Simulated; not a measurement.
# Structure of AlGaAs₂

AlGaAs₂, trigonal, space group R3m (No. 160); a = 4.009 Å and c = 19.631 Å. The picture shows the structure after relaxing cell and atoms with PBEsol.

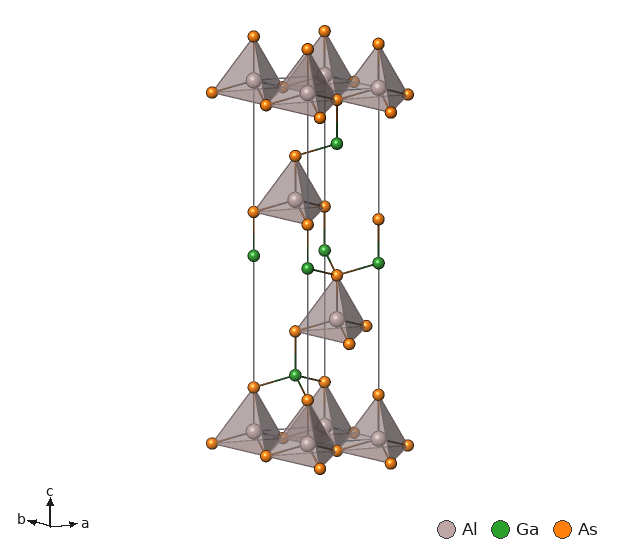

The Al atoms sit inside the shaded polyhedra. The frame is the conventional cell. Atoms beyond the cell are drawn where they complete the neighbours of those inside.

Around each Al lie four As, at the corners of a tetrahedron, 2.45–2.46 Å away. Around each Ga lie four As, at the corners of a regular tetrahedron, 2.45–2.46 Å away. The AlAs₄ tetrahedra share corners with one another. The GaAs₄ tetrahedra share corners with one another. Taken together, the bonds run through the whole crystal in three dimensions.

With 3 formula units in a cell of 273.2 Å³ the density is 4.50 g/cm³. The structure is taken as given: this run doesn't tell whether it is the form that the compound takes at room conditions.

Run time: 8.3 s on 4 threads of Intel Xeon 6975P-C (Granite Rapids), shared host (cell relaxation, PBEsol, AlGaAs2, 4 atoms, k-mesh 9×9×9, cutoff 420 eV).
